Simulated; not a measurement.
# Relaxation around Sb on the N site in GaN

Sb on the N site in GaN, a crystal with space group P6₃mc: charge state +1, in a supercell of 72 atoms whose total spin moment was set to 1 μB. The atoms were relaxed with r²SCAN.

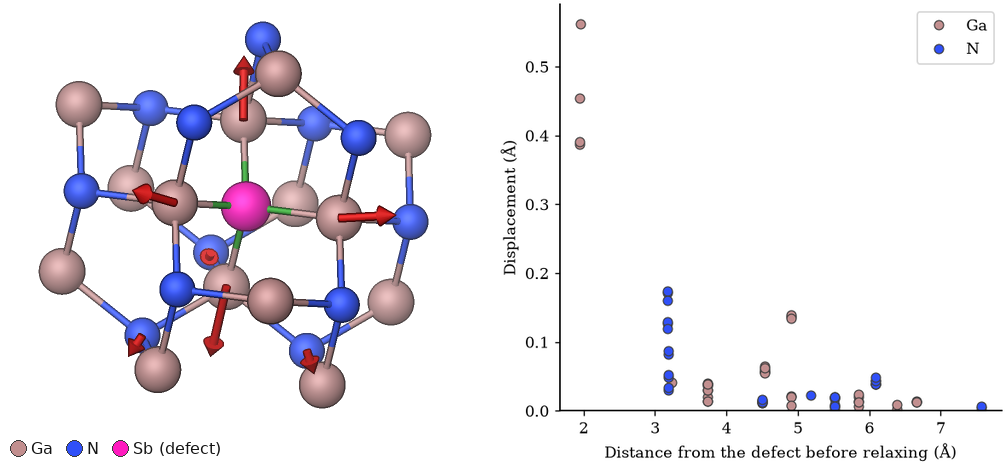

Left: the surroundings of the defect before relaxing, with arrows 3 times as long as the displacements. Right: how far each other atom moves.

The nearest neighbours of the Sb atom are four Ga. Their distance from it grows from 1.95 to 2.40 Å on average. Sb itself leaves the site's centre by 0.13 Å. The largest displacement of another atom is 0.56 Å; beyond 4.8 Å, half the shortest distance between a defect and its periodic image, no atom moves by more than 0.14 Å.

Cost of the run (relaxation of atoms, r2SCAN, spin-polarised, Ga36SbN35, 72 atoms, charge +1, k-mesh 1×1×1, cutoff 500 eV): 10 min of wall time on 4 threads of Arm Neoverse V1, shared host.
